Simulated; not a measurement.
# Relaxation around an O interstitial in MgF₂

An O interstitial in MgF₂, a crystal with space group P4₂/mnm: charge state −2, in a supercell of 73 atoms. The atoms were relaxed with PBEsol.

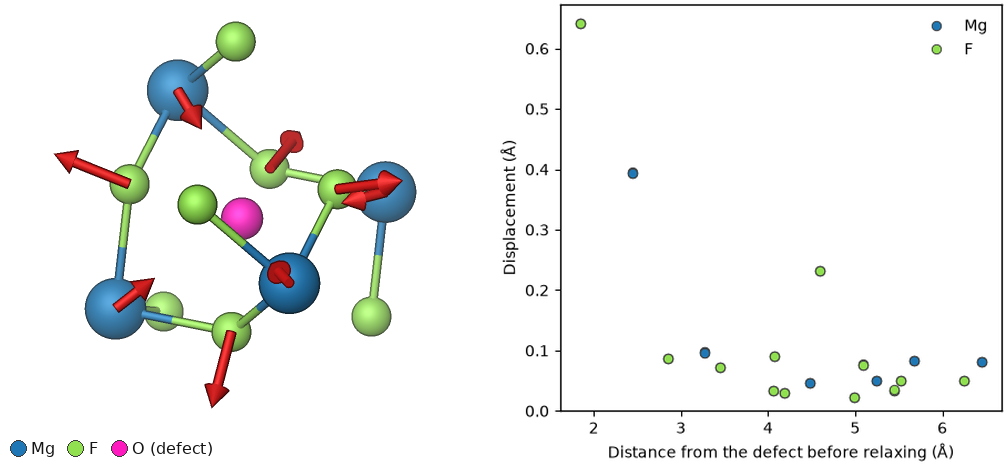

Left: the surroundings of the defect before relaxing, with arrows 2 times as long as the displacements. Right: how far each other atom moves.

The nearest neighbours of the O atom are four F. Their distance from it grows from 1.84 to 2.48 Å on average. Four Mg from farther out come as near as that, 2.05 Å away. The largest displacement of another atom is 0.64 Å; beyond 4.6 Å, half the shortest distance between a defect and its periodic image, no atom moves by more than 0.24 Å.

Measured cost: 2.3 min on 4 threads of Arm Neoverse V1, shared host (relaxation of atoms, PBEsol, Mg24OF48, 73 atoms, charge -2, k-mesh 1×1×1, cutoff 420 eV).
